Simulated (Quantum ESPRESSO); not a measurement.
# The crystal structure of VS₂

VS₂ in the trigonal space group P3̄m1; a = 3.183 Å and c = 6.699 Å. This is the relaxed structure, by PBE in Quantum ESPRESSO.

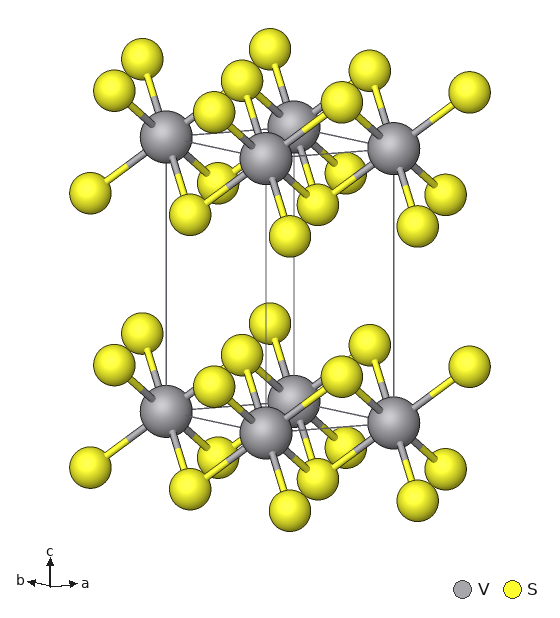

The frame is the conventional cell. Atoms beyond the cell are drawn where they complete the neighbours of those inside.

**How many S atoms surround each V, and how are they arranged?** Six S, at the corners of an octahedron, 2.35 Å away.

**And seen from S: to which atoms is it bound?** To three V.

**Which formula do these two numbers give?** Each V has 6 bonds to S and each S has 3 to V, so there are 6/3 = 2 S for each V: VS₂.

The run (Quantum ESPRESSO's pw.x, cell relaxation, PBE, spin-polarised, VS2, 3 atoms, k-mesh 12×12×6, cutoff 884.4 eV) took 10 min on 8 MPI ranks of Arm Neoverse V1, shared host.

[This study's Quantum ESPRESSO runs used version 7.5.]
